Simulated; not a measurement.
# TiCl₃: which moments are parallel?

TiCl₃ in the trigonal space group P3̄1m. Collinear spins, PBEsol+U. Red arrows stand for moments up, blue ones for moments down; the arrows' direction in space is only a way to draw them. Other atoms are drawn small. Thin lines mark a cell that repeats in the calculation.

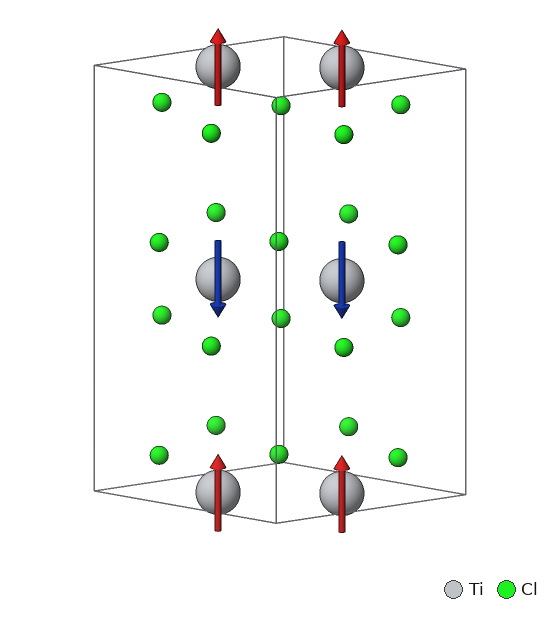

The Ti atoms carry 0.82 μB each, as the program attributes them to the atoms. Counted once each, as many moments point up as down, so the order is antiferromagnetic; the picture shows some atoms more than once. Seen from any one Ti atom, all three Ti at 3.54 Å are parallel; all six Ti at 6.14 Å are parallel; both Ti at 6.35 Å are antiparallel. One run doesn't tell whether another order has a lower energy.

Cost of the run (SCF, PBEsol+U, spin-polarised, TiCl3, 16 atoms, k-mesh 6×6×2, cutoff 420 eV): 11 s of wall time on 4 threads of Arm Neoverse V1, shared host.
